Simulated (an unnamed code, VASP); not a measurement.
# InF3 in two plane-wave programs

Wanted: the spread between two codes on one cell, functional and k mesh. The cell is taken from a series of runs on this material, whose earlier steps may have relaxed or scaled it; both programs get it as it stands.

Program: the unnamed code. Level of theory: plane waves, with VASP 6.6.1 beside it; single point at LDA. Results are calculated unless marked as measured.

## 1. Starting point

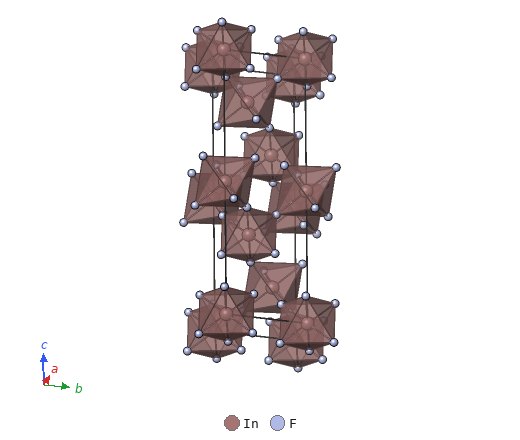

Start, viewed slightly off an axis; indium brown, fluorine light blue. This picture shows the conventional cell, with its axes. Some periodic images of atoms are drawn too.

## 2. The unnamed code: single point, LDA

The unnamed code runs on its default PAW (the set named soft_2) files.

With cell and atoms fixed, the geometry can't cause a difference; cores, projectors, grids and the points listed under the comparison can.

input.yaml

```yaml
crystal:
  lattice:
    - [2.70515, 1.5618190807, 4.7925]
    - [-2.70515, 1.5618190807, 4.7925]
    - [0.0, -3.1236381614, 4.7925]
  atoms:
    - { symbol: In, position: [0.0, 0.0, 0.0] }
    - { symbol: In, position: [0.5, 0.5, 0.5] }
    - { symbol: F, position: [0.8584, 0.25, 0.6416] }
    - { symbol: F, position: [0.25, 0.6416, 0.8584] }
    - { symbol: F, position: [0.6416, 0.8584, 0.25] }
    - { symbol: F, position: [0.1416, 0.75, 0.3584] }
    - { symbol: F, position: [0.75, 0.3584, 0.1416] }
    - { symbol: F, position: [0.3584, 0.1416, 0.75] }
hamiltonian:
  xc: lda
  pseudopotentials: { kind: paw }
kpoints:
  mp_grid: { grid: [4, 4, 4] }
scf:
  occupations: { method: gaussian, width: 0.01 }
  n_extra_bands: 6
output:
  forces: true
  stress: true
  eigenvalues: true
```

Launch:

```bash
$ dft run input.yaml --threads 4 --pin off --max-ram 9216MiB --backend cpu --events-out ev --progress --plain --runs-dir out
```

Numbers of over 12 decimals in the logs are rounded to 6 here.

Output:

```text
scf.n_extra_bands = 6 over 34 filled bands (N_el = 68.0): the run solves 40 bands
Engine: dft, x86_64-unknown-linux-gnu
Pseudopotentials: kind: paw
Pseudopotential: In, paw, valence charge 13, recommended cutoff 420 eV (normal), In.paw
Pseudopotential: F, paw, valence charge 7, recommended cutoff 420 eV (normal), F.paw
Functional definition: SPW92
  exchange = slater_x
  correlation = pw_c
Crystal: 8 atoms, lattice volume = 121.489 Å³
Basis set: ecut = 420 eV, 2351 PW (Γ)
Bands: 40, of which v1, the nominal top of the filled ones, is band 34 counted from 1 (33 counted from 0)
Symmetry: 12 space group operations
Space group: R-3c (ITA 167), of the structure as read, at distance tolerance 5.0e-5 Å
k-points: 13 of 64
Non-local potential: In, projectors of the file, l = 0: 2, l = 1: 2, l = 2: 2, l = 3: 2
Non-local potential: F, projectors of the file, l = 0: 2, l = 1: 2, l = 2: 1
PAW form: soft (Blöchl's): semilocal exchange-correlation on the pseudo side does not see the compensation charge
PAW frozen core: In, regenerated for the run's functional, and the local potential with it (the file was generated under x = pbe(κ = 0.804, μ = 0.219515), c = pbe(β = 0.066725))
PAW frozen core: F, regenerated for the run's functional, and the local potential with it (the file was generated under x = pbe(κ = 0.804, μ = 0.219515), c = pbe(β = 0.066725))
PAW one-centre angular grid: In, 590 points (default); XC on 64 Gauss nodes
PAW one-centre angular grid: F, 110 points (default); XC on 64 Gauss nodes
Initial density: superposition of atomic densities (neutral atoms: chi_scale 0, normalization atom), corrected by the library's trained network
Initial wavefunctions: pseudopotential atomic-orbital guess
Functional: x = slater, c = lda
SCF iter   1: F=—  HF=-15679.953223 eV  |F-HF|=—  |Δ(HF+E_count)|=         —  Δρ=1.94e-2  dr2=3.16e-1  ethr=1.77e-3  ⟨swp⟩=6.3  Hψ=2060  notcnv=0
preconditioner: auto → Resta (q_TF=auto, 2.477 Å⁻¹)  ε∞=3.7  [insulator: Δε(μ)=4.021 eV  Ē_g=17.049 eV  σ=0.010 eV  W_gap=1.00  n_scr=26 (ndim 8)  ℏωp=27.8 eV  f_vac=0.235  D(μ)=0.00/eV (n_scr^D=0)  ε∞_Penn≈3.7]
SCF iter   2: F=—  HF=-15679.859394 eV  |F-HF|=—  |Δ(HF+E_count)|=   9.38e-2  Δρ=4.80e-3  dr2=1.04e-2  ethr=4.64e-4  ⟨swp⟩=2.1  Hψ=888  notcnv=0  defer=18
SCF iter   3: F=—  HF=-15679.856226 eV  |F-HF|=—  |Δ(HF+E_count)|=   3.17e-3  Δρ=1.81e-3  dr2=2.38e-3  ethr=1.53e-5  ⟨swp⟩=2.0  Hψ=926  notcnv=0  defer=18
SCF iter   4: F=—  HF=-15679.855589 eV  |F-HF|=—  |Δ(HF+E_count)|=   6.37e-4  Δρ=5.88e-4  dr2=2.91e-4  ethr=3.50e-6  ⟨swp⟩=2.0  Hψ=528  notcnv=0  defer=18
SCF iter   5: F=—  HF=-15679.855543 eV  |F-HF|=—  |Δ(HF+E_count)|=   4.58e-5  Δρ=8.04e-5  dr2=8.55e-6  ethr=4.27e-7  ⟨swp⟩=2.5  Hψ=743  notcnv=0  defer=18
SCF iter   6: F=—  HF=-15679.855556 eV  |F-HF|=—  |Δ(HF+E_count)|=   1.23e-5  Δρ=1.37e-5  dr2=3.82e-7  ethr=1.26e-8  ⟨swp⟩=2.5  Hψ=691  notcnv=0  defer=18
SCF iter   7: F=-15679.855556 eV  HF=-15679.855556 eV  |F-HF|=8.11e-9  |Δ(HF+E_count)|=   1.22e-7  Δρ=3.02e-6  dr2=1.37e-8  ethr=1.47e-10  ⟨swp⟩=9.5  Hψ=2158  notcnv=0
SCF 1 converged in 7 iterations: F = -15679.855556 eV  dr2 = 1.37e-8
  greatest PAW one-centre occupation: 0.994 electrons in one spin orbital (limit 2), on the In atom at site 1 (counted from 0), in its partial waves of l = 2
SCF converged after 7 iterations
Free energy (F): -15679.855556 eV
Harris-Foulkes:  -15679.855556 eV  (|F-HF|=8.11e-9)
Internal energy: -15679.855556 eV  (E = F + TS)
E sigma→0 (E₀):  -15679.855556 eV
Fermi energy:    2.743695 eV
--- Per-component energies (eV) ---
  E_band       = -445.854801
  E_kinetic    = 1722.367617
  E_local      = -6773.088037  (includes V_loc(G=0)·N_el)
  E_nonlocal   = 1207.399174
  E_hartree    = 2615.361070
  E_xc         = -886.133125
  E_vxc        = -797.615746  (∫ρ·V_xc dr)
  E_paw        = -9173.982486  (= ΣΔE_a)
  E_vpaw       = -1035.658199  (= ΣTr[D̂ρ^β])
  E_aug_tail   = 0.012333  (compensation charges beyond the density's cutoff)
  E_ewald      = -4393.040685
  E_core_change = 1.248583  (= ΣΔE_core)
  E_smearing   = -0.000000  (= −TS)
  E_closure    = -0.000000  (closes the sum)
  Σ components = -15679.855556   (vs F -15679.855556, Δ=0.00e0)
--- Forces (eV/Å), atoms counted from 1 ---
  atom   1  In     0.00000000     0.00000000    -0.00000000
  atom   2  In    -0.00000000    -0.00000000     0.00000000
  atom   3  F      0.03001122     0.05198096     0.00000000
  atom   4  F      0.03001122    -0.05198096     0.00000000
  atom   5  F     -0.06002244    -0.00000000    -0.00000000
  atom   6  F     -0.03001122    -0.05198096    -0.00000000
  atom   7  F     -0.03001122     0.05198096    -0.00000000
  atom   8  F      0.06002244     0.00000000     0.00000000
  max |Σ_I F_I| component: 2.75e-18 eV/Å
--- Stress (GPa, compression-positive) ---
       -0.196236      -0.000000      -0.000000
       -0.000000      -0.196236       0.000000
       -0.000000      -0.000000      -0.587104
  P = ⅓ Tr σ = -0.3265 GPa (-3.265 kbar)
--- Band table (eV; the first three rows and the last of 13) ---
  k-point 0: bands = [... 30 lower, 0.5389, 0.5389, 0.5859, 0.5859, 4.8649, 10.8040, 11.3992, 12.0692, ... 2 higher]
  k-point 1: bands = [... 30 lower, 0.3412, 0.3778, 0.4794, 0.5149, 5.7087, 9.4933, 11.4583, 11.9417, ... 2 higher]
  k-point 2: bands = [... 30 lower, 0.3342, 0.3342, 0.4101, 0.4101, 7.5169, 7.5169, 11.6766, 11.6766, ... 2 higher]
  k-point 12: bands = [... 30 lower, 0.3786, 0.3786, 0.3786, 0.3786, 7.4361, 7.4361, 12.1688, 12.1688, ... 2 higher]
```

It took 1.7 s on 4 threads of Intel Xeon Platinum 8488C (Sapphire Rapids), shared host; peak memory 0.49 GiB.

The run ends at a pressure of -0.33 GPa, with forces up to 0.060 eV/Å.

## 3. VASP: single point, LDA

The same cell, functional (in two slightly different forms), mesh and smearing now go to VASP, with its own data sets and cutoff.

Lines of VASP's logs that name or quote its potential files are left out.

INCAR

```
SYSTEM = InF3
PREC = Accurate
ENCUT = 780
EDIFF = 1E-06
NELM = 100
ISMEAR = 0
SIGMA = 0.01
LREAL = .FALSE.
ALGO = Normal
GGA = CA
NBANDS = 42
LORBIT = 11
LWAVE = .FALSE.
LCHARG = .FALSE.
KPAR = 2
ISIF = 2
```

POSCAR

```
InF3
1.0
    2.7051500000      1.5618190807      4.7925000000
   -2.7051500000      1.5618190807      4.7925000000
    0.0000000000     -3.1236381614      4.7925000000
In F
2 6
Direct
    0.0000000000      0.0000000000      0.0000000000
    0.5000000000      0.5000000000      0.5000000000
    0.8584000000      0.2500000000      0.6416000000
    0.2500000000      0.6416000000      0.8584000000
    0.6416000000      0.8584000000      0.2500000000
    0.1416000000      0.7500000000      0.3584000000
    0.7500000000      0.3584000000      0.1416000000
    0.3584000000      0.1416000000      0.7500000000
```

KPOINTS

```
Automatic mesh
0
Gamma
4 4 4
0 0 0
```

PAW data sets: In_d_GW and F_GW (LDA family, release 64).

Launch:

```bash
$ mpirun -np 2 vasp_std
```

Output:

```text
[banner, memory and clock lines left out]
running    2 mpi-ranks, on    1 nodes
 distrk:  each k-point on    1 cores,    2 groups
 distr:  one band on    1 cores,    1 groups

 POSCAR found type information on POSCAR InF
 POSCAR found :  2 types and       8 ions
 LDA part: xc-table for (Slater(with rela. corr.)+CA(PZ))
 , standard interpolation
 POSCAR, INCAR and KPOINTS ok, starting setup
 FFT: planning ... GRIDC
 FFT: planning ... GRID_SOFT
 FFT: planning ... GRID
 WAVECAR not read
 entering main loop
       N       E                     dE             d eps       ncg     rms          rms(c)
DAV:   1     0.121454939865E+04    0.12145E+04   -0.35983E+04  1744   0.104E+04
DAV:   2     0.249216335923E+03   -0.96533E+03   -0.92237E+03  2144   0.190E+03
DAV:   3    -0.145177389134E+02   -0.26373E+03   -0.25865E+03  2164   0.652E+02
DAV:   4    -0.432977626380E+02   -0.28780E+02   -0.28419E+02  2162   0.229E+02
DAV:   5    -0.448122846583E+02   -0.15145E+01   -0.14984E+01  2184   0.467E+01    0.267E+01
DAV:   6    -0.405267033974E+02    0.42856E+01   -0.14093E+01  1992   0.196E+02    0.101E+01
DAV:   7    -0.405460192074E+02   -0.19316E-01   -0.25555E+00  1984   0.186E+01    0.145E+01
DAV:   8    -0.406244735840E+02   -0.78454E-01   -0.16463E-01  2176   0.568E+00    0.187E+01
DAV:   9    -0.404862463215E+02    0.13823E+00   -0.22105E-01  1816   0.132E+01    0.413E+00
DAV:  10    -0.404840301380E+02    0.22162E-02   -0.24695E-02  2168   0.202E+00    0.346E+00
DAV:  11    -0.404843629510E+02   -0.33281E-03   -0.66672E-04  2136   0.336E-01    0.233E+00
DAV:  12    -0.404826575036E+02    0.17054E-02   -0.40179E-03  1920   0.234E+00    0.482E-01
DAV:  13    -0.404826229586E+02    0.34545E-04   -0.51945E-04  2080   0.168E-01    0.174E-01
DAV:  14    -0.404825811986E+02    0.41760E-04   -0.17611E-04  1744   0.271E-01    0.395E-02
DAV:  15    -0.404825823616E+02   -0.11630E-05   -0.16960E-05  2048   0.441E-02    0.369E-02
DAV:  16    -0.404825823609E+02    0.65393E-09   -0.34784E-07   928   0.122E-02
   1 F= -.40482582E+02 E0= -.40482582E+02  d E =-.157194E-19
```

OUTCAR, selected parts (step 3):

```text
ion  position               nearest neighbor table
   1  0.000  0.000  0.000-   4 2.05   7 2.05   6 2.05   3 2.05   5 2.05   8 2.05
   2  0.500  0.500  0.500-   3 2.05   6 2.05   4 2.05   7 2.05   5 2.05   8 2.05
   3  0.858  0.250  0.642-   2 2.05   1 2.05
   4  0.250  0.642  0.858-   1 2.05   2 2.05
   5  0.642  0.858  0.250-   1 2.05   2 2.05
   6  0.142  0.750  0.358-   2 2.05   1 2.05
   7  0.750  0.358  0.142-   1 2.05   2 2.05
   8  0.358  0.142  0.750-   1 2.05   2 2.05

  LATTYP: Found a trigonal (rhomboedric) cell.
 ALAT       =     5.7205918936
 COS(alpha) =     0.5527701667

 Subroutine GETGRP returns: Found 12 space group operations
 (whereof  6 operations were pure point group operations)

The static configuration has the point symmetry S_6 .
 The point group associated with its full space group is D_3d.

 Found     13 irreducible k-points:

   k-points           NKPTS =     13   k-points in BZ     NKDIM =     13   number of bands    NBANDS=     42

   dimension x,y,z NGX =    54 NGY =   54 NGZ =   54
   dimension x,y,z NGXF=   108 NGYF=  108 NGZF=  108

   ENCUT  =  780.0 eV  57.33 Ry    7.57 a.u.  13.03 13.03 13.03*2*pi/ulx,y,z

   NELECT =      68.0000    total number of electrons

 k-points in reciprocal lattice and weights: Automatic mesh
   0.00000000  0.00000000  0.00000000       0.016
   0.25000000 -0.00000000  0.00000000       0.094
   0.50000000 -0.00000000  0.00000000       0.047
   0.25000000  0.25000000  0.00000000       0.094
   0.50000000  0.25000000  0.00000000       0.188
  -0.25000000  0.25000000  0.00000000       0.094
   0.50000000  0.50000000  0.00000000       0.047
   0.25000000  0.25000000  0.25000000       0.031
   0.50000000  0.25000000  0.25000000       0.094
  -0.25000000  0.25000000  0.25000000       0.094
   0.50000000  0.50000000  0.25000000       0.094
  -0.25000000  0.50000000  0.25000000       0.094
   0.50000000  0.50000000  0.50000000       0.016

 average (electrostatic) potential at core
       1 -76.7271       2 -76.7271       3-112.7976       4-112.7976       5-112.7976
       6-112.7976       7-112.7976       8-112.7976

 E-fermi :  -2.1835

 k-point     1 :       0.0000    0.0000    0.0000
  band No.  band energies     occupation
    ...
     30      -2.6282      2.00000
     31      -2.3217      2.00000
     32      -2.3217      2.00000
     33      -2.2861      2.00000
     34      -2.2861      2.00000
     35       2.0076      0.00000
     36       7.9676      0.00000
     37       8.5151      0.00000
     38       9.1870      0.00000
     39       9.1870      0.00000
    ...

 k-point     2 :       0.2500   -0.0000    0.0000
  band No.  band energies     occupation
    ...
     30      -2.6369      2.00000
     31      -2.5287      2.00000
     32      -2.4909      2.00000
     33      -2.3820      2.00000
     34      -2.3453      2.00000
     35       2.8529      0.00000
     36       6.6438      0.00000
     37       8.5872      0.00000
     38       9.0603      0.00000
     39       9.4787      0.00000
    ...

 k-point     3 :       0.5000   -0.0000    0.0000
  band No.  band energies     occupation
    ...
     30      -2.6923      2.00000
     31      -2.5270      2.00000
     32      -2.5270      2.00000
     33      -2.4521      2.00000
     34      -2.4521      2.00000
     35       4.6637      0.00000
     36       4.6637      0.00000
     37       8.8067      0.00000
     38       8.8068      0.00000
     39       9.9545      0.00000
    ...

  Total       -0.4800042     -0.4800042     -0.7659152     -0.0000000      0.0000000      0.0000000
  in kB       -6.3302397     -6.3302397    -10.1008012     -0.0000000      0.0000000      0.0000000
  external PRESSURE =      -7.5870935 kB  Pullay stress =       0.0000000 kB

  energy-cutoff  :      780.00
  volume of cell :      121.49
      direct lattice vectors                 reciprocal lattice vectors
     2.705150000  1.561819081  4.792500000     0.184832634  0.106713171  0.069553121
    -2.705150000  1.561819081  4.792500000    -0.184832634  0.106713171  0.069553121
     0.000000000 -3.123638161  4.792500000     0.000000000 -0.213426342  0.069553121

 POSITION                                       TOTAL-FORCE (eV/Angst)
 -----------------------------------------------------------------------------------
      0.00000      0.00000      0.00000        -0.000000      0.000000     -0.000000
      0.00000      0.00000      7.18875        -0.000000      0.000000     -0.000000
      1.64581     -0.27301      8.38687         0.029238      0.050642     -0.000000
     -1.05934     -1.28881      8.38687         0.029238     -0.050642     -0.000000
     -0.58648      1.56182      8.38687        -0.058476     -0.000000     -0.000000
     -1.64581      0.27301      5.99063        -0.029238     -0.050642     -0.000000
      1.05934      1.28881      5.99063        -0.029238      0.050642     -0.000000
      0.58648     -1.56182      5.99063         0.058476     -0.000000      0.000000
 -----------------------------------------------------------------------------------
    total drift:                                0.000000     -0.000000      0.000000

  FREE ENERGIE OF THE ION-ELECTRON SYSTEM (eV)
  ---------------------------------------------------
  free  energy   TOTEN  =       -40.4825823609 eV

  energy  without entropy=      -40.4825823609  energy(sigma->0) =      -40.48258236

 total charge
# of ion       s       p       d       f       tot
--------------------------------------------------
    1        0.481   0.537  10.194   0.127  11.339
    2        0.481   0.537  10.194   0.127  11.339
    3        1.655   4.138   0.000   0.000   5.793
    4        1.655   4.138   0.000   0.000   5.793
    5        1.655   4.138   0.000   0.000   5.793
    6        1.655   4.138   0.000   0.000   5.793
    7        1.655   4.138   0.000   0.000   5.793
    8        1.655   4.138   0.000   0.000   5.793
--------------------------------------------------
tot         10.893  25.903  20.387   0.254  57.437

[... 3 further parts left out ...]
```

The run ends at a pressure of -0.76 GPa, with forces up to 0.058 eV/Å.

## 4. Differences

Known differences besides the PAW data sets themselves: the two LDA forms differ slightly; the cutoff is 420 eV in the unnamed code and 780 eV in VASP; the unnamed code makes its cores anew for this functional, VASP keeps those of its LDA data sets. Total energies have different zeros and are not compared.

Compared:

```csv
quantity,unnamed code,VASP,difference
pressure (GPa),-0.33,-0.76,+0.43
gap on the k mesh (eV),4.242,4.252,-0.010
```

Forces (eV/Å; atoms numbered as in POSCAR):

```csv
atom,"unnamed code x, y, z","VASP x, y, z"
In1,"0.000, 0.000, 0.000","0.000, 0.000, 0.000"
In2,"0.000, 0.000, 0.000","0.000, 0.000, 0.000"
F3,"0.030, 0.052, 0.000","0.029, 0.051, 0.000"
F4,"0.030, -0.052, 0.000","0.029, -0.051, 0.000"
F5,"-0.060, 0.000, 0.000","-0.058, 0.000, 0.000"
F6,"-0.030, -0.052, 0.000","-0.029, -0.051, 0.000"
F7,"-0.030, 0.052, 0.000","-0.029, 0.051, 0.000"
F8,"0.060, 0.000, 0.000","0.058, 0.000, 0.000"
```

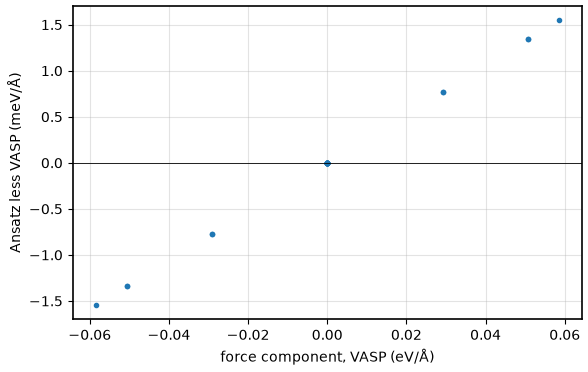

Difference of the force components against their size.

The forces differ by 0.8 meV/Å r.m.s., which is 2.6 % of the r.m.s. force of 0.03 eV/Å (both taken over all components). The unnamed code's pressure holds a Pulay correction of 0.88 GPa; VASP's holds none.

## 5. Further runs

How far does this hang on the set-up? Further runs change one program's set-up at a time, as the table lists.

| run | difference in gap on the k mesh (eV) |
| --- | --- |
| as above | -0.0098 |
| VASP with the data sets In_d and F_h and a cutoff of 1240 eV | -0.0099 |

## 6. Summary of results

| Property | Result |
| --- | --- |
| difference in gap on the k mesh (single point, LDA) | -0.0098 eV |

**Reading.** The difference in gap on the k mesh is -0.0098 eV (single point, LDA), within the 0.08 eV picked in this series as the mark of a large difference. For single point, LDA: no further run halves the difference in gap on the k mesh. How closely two codes agree says nothing of how well the functional describes the real material.

[Lines on the potential files, build, host, timing and source positions are cut from VASP's logs without a mark.]

[Logs are printed without paths, hosts, clocks, repeated set-up lines and the standing remarks that a program may print on its own settings, such as how far it seeks lower states.]

[Hosts, paths, dates, database ids (printed as entryN), source tags and the programs' standing remarks are cut or masked in the printed files.]
